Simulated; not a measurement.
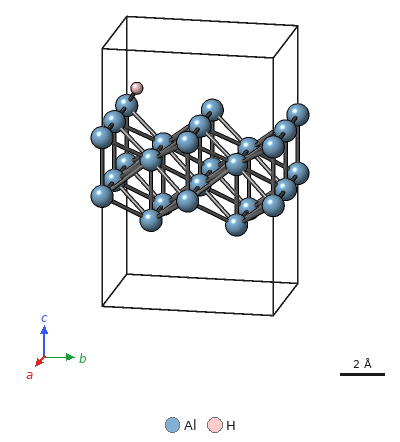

Figure 1. The starting structure (ball-and-stick view of the cell of the calculation, with the vacuum cut short, seen slightly off an axis). An atom can appear more than once, as a periodic image.

**Geometry relaxation of Al₁₆H (part 1 of 2)**

System: Al₁₆H (slab, 17 atoms in the cell).
Method: DFT PBE, scalar-relativistic, plane waves, PAW, PAW set soft_1, no spin polarisation.

The structure derives from an entry of the Crystallography Open Database. The input holds or restrains some coordinates. Forces given for the steps count only the free coordinates.

The program's output
```
Engine: dft, x86_64-unknown-linux-gnu
Pseudopotentials: kind: paw
Pseudopotential: Al, paw, valence charge 3, recommended cutoff 420 eV (normal), [file]
Pseudopotential: H, paw, valence charge 1, recommended cutoff 420 eV (normal), [file]
Functional definition: PBE
  parameter kappa = 0.804
  parameter beta = 0.06672455060314922
  exchange = pbe_x(kappa = kappa, mu = beta*pi^2/3)
  correlation = pbe_c(beta = beta)
Crystal: 17 atoms, lattice volume = 911.468 Å³
Basis set: ecut = 420 eV, 17897 PW (Γ), exchange–correlation on 80×120×270 points (8 copies of the dense FFT grid, shifted against one another)
Bands: 42, of which v1, the nominal top of the filled ones, is band 25 counted from 1 (24 counted from 0)
Symmetry: 1 space group operations
Space group: P1 (ITA 1), of the structure as read, at distance tolerance 9.7e-5 Å
k-points: 11 of 20 (time reversal used)
Non-local potential: Al, projectors of the file, l = 0: 2, l = 1: 2, l = 2: 1
Non-local potential: H, projectors of the file, l = 0: 2, l = 1: 1
PAW form: soft (Blöchl's): semilocal exchange-correlation on the pseudo side does not see the compensation charge
PAW one-centre angular grid: Al, 110 points (default); XC on 64 Gauss nodes
PAW one-centre angular grid: H, 110 points (default); XC on 64 Gauss nodes
Initial density: superposition of atomic densities (neutral atoms: chi_scale 0, normalization atom)
Initial wavefunctions: pseudopotential atomic-orbital guess
Functional: x = pbe(κ = 0.804, μ = 0.2195149727645171), c = pbe(β = 0.06672455060314922)
SCF iter   1: F=—  HF=-8613.448622 eV  |F-HF|=—  |Δ(HF+E_count)|=         —  Δρ=1.90e-2  dr2=1.57e1  ethr=3.10e-3  p=0.000 e·Å  D=3.38e-7 V/Å  ΔV_dip=-0.00 eV  dr2_dipole=2.32e-1  V_vac-E_F(+/−)=6.21/6.21 eV  ⟨swp⟩=9.6  Hψ=2873  notcnv=0
efield: sawtooth ramp at fractional position 0.8185 (placed from the atoms, in the widest stretch of the axis that holds none; the zero of the levels goes with the place), width 0.0400; the density the first Hamiltonian is built on has a dipole p = 0.000 e·Å; the dipole correction subtracts the counter field D = 3.38e-7 V/Å, which shifts the + side's vacuum level by -0.00 eV against the − side's; the planar-averaged density in the ramp window peaks in size at 3.8e-7 e/Å³
preconditioner: auto → LDOS  [metal: Δε(μ)=0.034 eV  Ē_g=6.320 eV  σ=0.100 eV  W_gap=0.19  n_scr=76 (ndim 8)  ℏωp=8.6 eV  f_vac=0.514  D(μ)=9.65/eV (n_scr^D=44)  β→1.0]
SCF iter   2: F=—  HF=-8610.239318 eV  |F-HF|=—  |Δ(HF+E_count)|=    3.21e0  Δρ=7.81e-3  dr2=8.79e-1  ethr=3.10e-3  p=-0.035 e·Å  D=-7.01e-3 V/Å  ΔV_dip=0.14 eV  dr2_dipole=3.04e-3  V_vac-E_F(+/−)=4.22/4.08 eV  ⟨swp⟩=3.4  Hψ=1032  notcnv=0  defer=103
SCF iter   3: F=—  HF=-8610.250105 eV  |F-HF|=—  |Δ(HF+E_count)|=   1.08e-2  Δρ=1.64e-3  dr2=1.22e-1  ethr=1.79e-3  p=-0.024 e·Å  D=-4.72e-3 V/Å  ΔV_dip=0.09 eV  dr2_dipole=1.78e-5  V_vac-E_F(+/−)=4.36/4.27 eV  ⟨swp⟩=3.0  Hψ=757  notcnv=0  defer=97
SCF iter   4: F=—  HF=-8610.234891 eV  |F-HF|=—  |Δ(HF+E_count)|=   1.52e-2  Δρ=4.39e-4  dr2=7.99e-3  ethr=2.49e-4  p=-0.025 e·Å  D=-4.96e-3 V/Å  ΔV_dip=0.10 eV  dr2_dipole=2.76e-5  V_vac-E_F(+/−)=4.22/4.12 eV  ⟨swp⟩=2.9  Hψ=704  notcnv=0  defer=95
SCF iter   5: F=—  HF=-8610.233989 eV  |F-HF|=—  |Δ(HF+E_count)|=   9.02e-4  Δρ=1.65e-4  dr2=9.63e-4  ethr=1.63e-5  p=-0.025 e·Å  D=-4.99e-3 V/Å  ΔV_dip=0.10 eV  dr2_dipole=7.35e-5  V_vac-E_F(+/−)=4.17/4.08 eV  ⟨swp⟩=2.2  Hψ=674  notcnv=0  defer=95
SCF iter   6: F=—  HF=-8610.233982 eV  |F-HF|=—  |Δ(HF+E_count)|=   6.63e-6  Δρ=3.99e-5  dr2=5.15e-5  ethr=1.97e-6  p=-0.024 e·Å  D=-4.78e-3 V/Å  ΔV_dip=0.09 eV  dr2_dipole=7.37e-6  V_vac-E_F(+/−)=4.17/4.07 eV  ⟨swp⟩=2.6  Hψ=628  notcnv=0  defer=95
SCF iter   7: F=-8610.233982 eV  HF=-8610.233985 eV  |F-HF|=3.73e-6  |Δ(HF+E_count)|=   2.87e-6  Δρ=1.39e-5  dr2=7.25e-6  ethr=3.19e-8  p=-0.024 e·Å  D=-4.72e-3 V/Å  ΔV_dip=0.09 eV  dr2_dipole=1.54e-7  V_vac-E_F(+/−)=4.16/4.07 eV  ⟨swp⟩=34.5  Hψ=5868  notcnv=0
SCF 1 converged in 7 iterations: F = -8610.233982 eV  dr2 = 7.25e-6
  Residual-converged pass: ⟨swp⟩=1.0  Hψ=506  notcnv=0  max |occ|·‖R‖ = 7.1e-9 eV (tolerance 1.0e-8 eV)  dr2=7.25e-6  dr2_onsite=4.64e-8  max |Δocc| = 2.1e-10
  greatest PAW one-centre occupation: 0.489 electrons in one spin orbital (limit 2), on the Al atom at site 14 (counted from 0), in its partial waves of l = 0
relax step   1: F+E_penalty+E_count = -8610.23398159 eV  Δ(F+E_penalty+E_count) = +0.000e0 eV  max|allowed force component| = 3.461e-1 eV/Å  Δτ_max = 0.0000 Å  (7 SCF iters, dr2 threshold 1.56e-5 eV, accepted)
Initial density: handed on by an earlier stage of this run
Initial wavefunctions: those handed on with the density
iter 1 solved again at ethr=7.08e-6 eV; its pass at ethr=3.10e-3 eV (dr2=3.47e-3 eV) is discarded
SCF iter   1: F=—  HF=-8610.245174 eV  |F-HF|=—  |Δ(HF+E_count)|=         —  Δρ=7.11e-4  dr2=3.59e-3  ethr=7.08e-6  p=-0.024 e·Å  D=-4.72e-3 V/Å  ΔV_dip=0.09 eV  dr2_dipole=5.25e-5  V_vac-E_F(+/−)=4.16/4.07 eV  ⟨swp⟩=2.0  Hψ=1276  notcnv=0  defer=49
efield: sawtooth ramp at fractional position 0.8185 (handed on by an earlier solve), width 0.0400; the density the first Hamiltonian is built on has a dipole p = -0.024 e·Å; the dipole correction subtracts the counter field D = -4.72e-3 V/Å, which shifts the + side's vacuum level by +0.09 eV against the − side's; the planar-averaged density in the ramp window peaks in size at 5.4e-7 e/Å³
preconditioner: auto → LDOS  [metal: Δε(μ)=0.018 eV  Ē_g=6.042 eV  σ=0.100 eV  W_gap=0.10  n_scr=76 (ndim 8)  ℏωp=8.6 eV  f_vac=0.539  D(μ)=8.85/eV (n_scr^D=32)  β→1.0]
SCF iter   2: F=—  HF=-8610.244234 eV  |F-HF|=—  |Δ(HF+E_count)|=   9.41e-4  Δρ=1.19e-4  dr2=2.84e-4  ethr=7.08e-6  p=-0.029 e·Å  D=-5.74e-3 V/Å  ΔV_dip=0.11 eV  dr2_dipole=6.77e-6  V_vac-E_F(+/−)=4.18/4.07 eV  ⟨swp⟩=2.0  Hψ=606  notcnv=0  defer=49
SCF iter   3: F=—  HF=-8610.244244 eV  |F-HF|=—  |Δ(HF+E_count)|=   9.83e-6  Δρ=3.27e-5  dr2=2.02e-5  ethr=5.80e-7  p=-0.029 e·Å  D=-5.70e-3 V/Å  ΔV_dip=0.11 eV  dr2_dipole=3.51e-8  V_vac-E_F(+/−)=4.18/4.07 eV  ⟨swp⟩=2.0  Hψ=626  notcnv=0  defer=49
SCF iter   4: F=-8610.244251 eV  HF=-8610.244250 eV  |F-HF|=9.00e-7  |Δ(HF+E_count)|=   6.57e-6  Δρ=8.29e-6  dr2=1.28e-6  ethr=1.53e-8  p=-0.029 e·Å  D=-5.75e-3 V/Å  ΔV_dip=0.11 eV  dr2_dipole=8.36e-9  V_vac-E_F(+/−)=4.18/4.07 eV  ⟨swp⟩=24.3  Hψ=4869  notcnv=0
SCF 2 converged in 4 iterations: F = -8610.244251 eV  dr2 = 1.28e-6
relax step   2: F+E_penalty+E_count = -8610.24425099 eV  Δ(F+E_penalty+E_count) = -1.027e-2 eV  max|allowed force component| = 8.630e-2 eV/Å  Δτ_max = 0.0479 Å  (4 SCF iters, dr2 threshold 7.48e-6 eV, accepted)
SCF iter   1: F=—  HF=-8610.245179 eV  |F-HF|=—  |Δ(HF+E_count)|=         —  Δρ=2.48e-4  dr2=4.49e-4  ethr=9.09e-6  p=-0.029 e·Å  D=-5.75e-3 V/Å  ΔV_dip=0.11 eV  dr2_dipole=7.74e-6  V_vac-E_F(+/−)=4.18/4.07 eV  ⟨swp⟩=2.0  Hψ=884  notcnv=0  defer=3
efield: sawtooth ramp at fractional position 0.8185 (handed on by an earlier solve), width 0.0400; the density the first Hamiltonian is built on has a dipole p = -0.029 e·Å; the dipole correction subtracts the counter field D = -5.75e-3 V/Å, which shifts the + side's vacuum level by +0.11 eV against the − side's; the planar-averaged density in the ramp window peaks in size at 6.8e-7 e/Å³
preconditioner: auto → LDOS  [metal: Δε(μ)=0.018 eV  Ē_g=6.041 eV  σ=0.100 eV  W_gap=0.10  n_scr=76 (ndim 8)  ℏωp=8.6 eV  f_vac=0.539  D(μ)=8.82/eV (n_scr^D=32)  β→1.0]
SCF iter   2: F=—  HF=-8610.245067 eV  |F-HF|=—  |Δ(HF+E_count)|=   1.12e-4  Δρ=4.27e-5  dr2=3.30e-5  ethr=9.15e-7  p=-0.031 e·Å  D=-6.15e-3 V/Å  ΔV_dip=0.12 eV  dr2_dipole=8.05e-7  V_vac-E_F(+/−)=4.19/4.07 eV  ⟨swp⟩=2.0  Hψ=787  notcnv=0  defer=4
SCF iter   3: F=—  HF=-8610.244967 eV  |F-HF|=—  |Δ(HF+E_count)|=   9.99e-5  Δρ=1.14e-5  dr2=2.21e-6  ethr=6.74e-8  p=-0.031 e·Å  D=-6.13e-3 V/Å  ΔV_dip=0.12 eV  dr2_dipole=1.67e-9  V_vac-E_F(+/−)=4.19/4.07 eV  ⟨swp⟩=2.0  Hψ=642  notcnv=0  defer=4
SCF iter   4: F=—  HF=-8610.244969 eV  |F-HF|=—  |Δ(HF+E_count)|=   1.76e-6  Δρ=2.89e-6  dr2=1.64e-7  ethr=4.52e-9  p=-0.031 e·Å  D=-6.16e-3 V/Å  ΔV_dip=0.12 eV  dr2_dipole=2.87e-10  V_vac-E_F(+/−)=4.19/4.07 eV  ⟨swp⟩=2.5  Hψ=748  notcnv=0  defer=4
SCF iter   5: F=-8610.244969 eV  HF=-8610.244969 eV  |F-HF|=2.02e-8  |Δ(HF+E_count)|=   1.96e-7  Δρ=8.97e-7  dr2=1.79e-8  ethr=2.04e-10  p=-0.031 e·Å  D=-6.16e-3 V/Å  ΔV_dip=0.12 eV  dr2_dipole=7.22e-12  V_vac-E_F(+/−)=4.19/4.07 eV  ⟨swp⟩=19.4  Hψ=3834  notcnv=0
SCF 3 converged in 5 iterations: F = -8610.244969 eV  dr2 = 1.79e-8
relax step   3: F+E_penalty+E_count = -8610.24496885 eV  Δ(F+E_penalty+E_count) = -7.179e-4 eV  max|allowed force component| = 5.955e-4 eV/Å  Δτ_max = 0.0169 Å  (5 SCF iters, accepted)
```

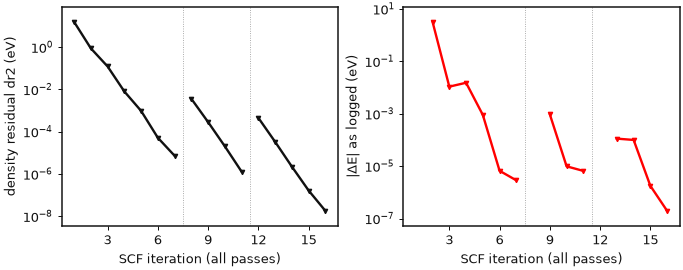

Figure 2. Convergence of the self-consistent field: density residual dr2 and size of the energy change against the SCF iteration. The dotted lines part the SCF passes of the relaxation: geometry steps, rejected trials and re-solves on a re-selected basis. The passes take 7, 4 and 5 iterations.

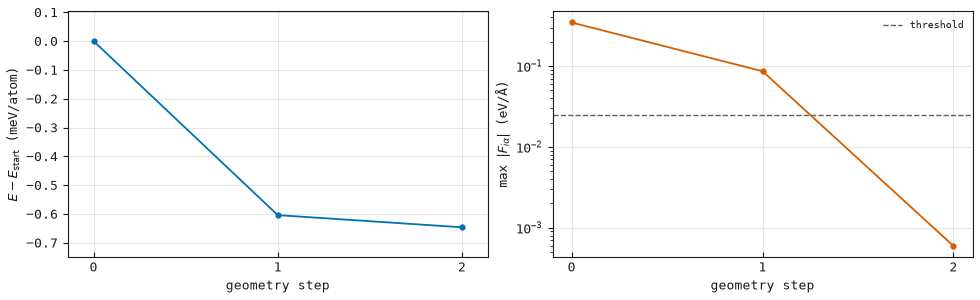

Figure 3. Progress of the restrained relaxation, step by step (the first geometry is step 0 here and step 1 in the log).

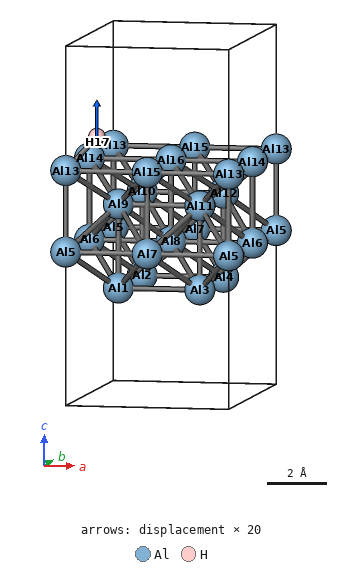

Figure 4. The starting structure with the displacements as blue arrows, magnified 20 times (ball-and-stick view of the cell of the calculation, with the vacuum cut short, seen slightly off an axis). Over 2 geometry steps the energy falls by 0.6 meV per atom. The largest force component goes from 0.35 to 0.0006 eV/Å. The largest move is that of H17, 0.065 Å. Al stays in place. The cell doesn't change. Among the contacts that change: Al13–H17 1.618 → 1.664 Å. (Atoms are counted from 1 in the order of the input.)

```
WARN: The input density's exchange-correlation potential varies sharply where the density is thin. Do not read a vacuum level from v_tot or v_xc, or from such a field of the output density. On a cell that repeats whose density bears no net charge and no dipole along the vacuum's axis use v_es (v_loc + v_h of the components); under efield.dipole_correction with no amplitude use v_es + v_field, which holds any external_charges[].barrier, or the levels of the report's work_function block, which leave it out; under a non-zero efield.amplitude the vacuum is tilted and has no level; on a cell that repeats and bears such a dipole with no correction it is tilted too, and efield.dipole_correction with no amplitude gives each side of its ramp a level where efield: is served; in a cell that repeats whose density bears a net charge (total_charge, or a fill off its count) it is curved and has none; of a slab under crystal.periodic whose density bears no net charge use v_es, which has a level on each side, short of where the two are joined; of another it falls or rises all the way out and has none; of a slab beside external_charges read slab_vacuum_level instead, which it has where they leave it neutral. The grid or the basis barely resolves most such structure, and the values can differ between equally converged runs; as a rule a tighter scf.convergence.dr2_threshold does not remove it. Where the density itself ripples (under the LDA too) a higher basis.ecutwfc lessens it. The files hold the spikes' plane waves up to the density's cutoff. Files: v_tot and the like, and their columns of v_z.tsv (output.write_potential); v_xc and the like, and their columns of v_comp_z.tsv (output.write_potential_components); where files of the output density stand in their place, no point of their own thin density is over the threshold below, and this is of outcome.potential() and, of a run that writes arrays (npy), the arrays of these names. Measured: with its Gaussian average of σ = 0.25 Å subtracted twice, the exchange-correlation potential is over 0.1 eV at 1 of the grid points where the equally averaged density (valence and model cores) is under 1e-3 e/Å³, and 0.101 eV at the most among them, at an averaged density of 4.4e-8 e/Å³. See output.write_potential in the manual, Limitations
SCF converged after 5 iterations
Free energy (F): -8610.244969 eV
Harris-Foulkes:  -8610.244969 eV  (|F-HF|=2.02e-8)
Internal energy: -8610.200835 eV  (E = F + TS)
E sigma→0 (E₀):  -8610.222902 eV
Entropy (-TS):   -0.044134 eV (-2.596 meV/atom)
Fermi energy:    -0.546043 eV
Dipole field:    D = -0.006159 V/Å  (p = -0.031025 e·Å, saw-weighted, corrected)
Work function:   Φ+ = 4.1929 eV   Φ− = 4.0714 eV
Levels:          The Fermi level and band energies are counted from a zero that moves with the ramp; work functions are not
--- Per-component energies (eV) ---
  E_band       = -223.097022
  E_kinetic    = 346.748909
  E_local      = -7367.060622  (includes V_loc(G=0)·N_el)
  E_nonlocal   = 163.225728
  E_hartree    = 3573.338565
  E_xc         = -595.701993
  E_vxc        = -456.267319  (∫ρ·V_xc dr)
  E_paw        = -7510.423470  (= ΣΔE_a)
  E_vpaw       = -56.279316  (= ΣTr[D̂ρ^β])
  E_aug_tail   = -0.000942  (compensation charges beyond the density's cutoff)
  E_efield     = 0.000096  (sawtooth field / dipole correction)
  E_vefield    = -0.142375  (∫n·V_field dr)
  E_ewald      = 2779.672895
  E_smearing   = -0.044134  (= −TS)
  E_closure    = -0.000000  (closes the sum)
  Σ components = -8610.244969   (vs F -8610.244969, Δ=0.00e0)
```

The PBE relaxation behind this (17 atoms in its input) took 76 s of wall time on 2 threads of AMD EPYC 7R43 (Zen 3), with a peak memory of 1.1 GiB. The command was `dft run input.yaml --threads 2 --pin off --max-ram 6144MiB --backend cpu --events-out ev --progress --plain --runs-dir out`. The host was shared with other jobs. The program was a development build.
